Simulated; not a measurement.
# How the atoms sit in TlSe

TlSe, orthorhombic, space group Cmme (No. 67), a = 7.262 Å, b = 14.602 Å and c = 3.784 Å. This is the relaxed structure, by PBEsol.

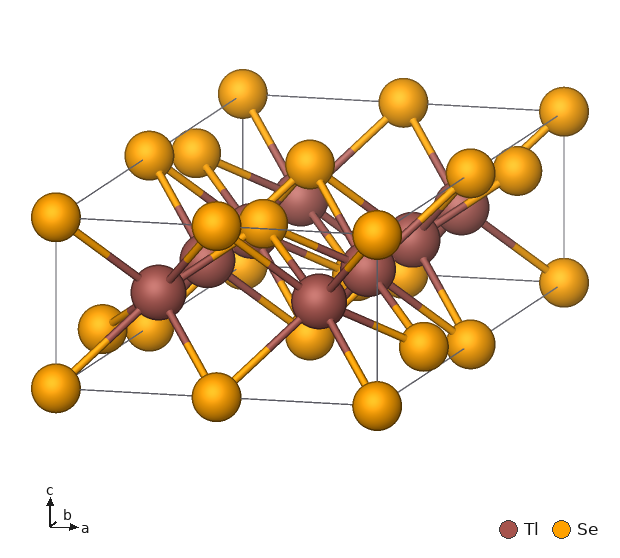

Thin lines mark the conventional cell.

Around each Tl lie six Se, two at 2.92 Å and four at 3.15 Å. The bonds link all atoms into one three-dimensional net.

With 8 formula units in a cell of 401.3 Å³ the density is 9.38 g/cm³. The structure is taken as given: this run doesn't tell whether it is the form that the compound takes at room conditions.

The run (cell relaxation, PBEsol, TlSe, 8 atoms, k-mesh 6×6×10, cutoff 420 eV) took 94 s on 4 threads of Arm Neoverse V1, shared host.
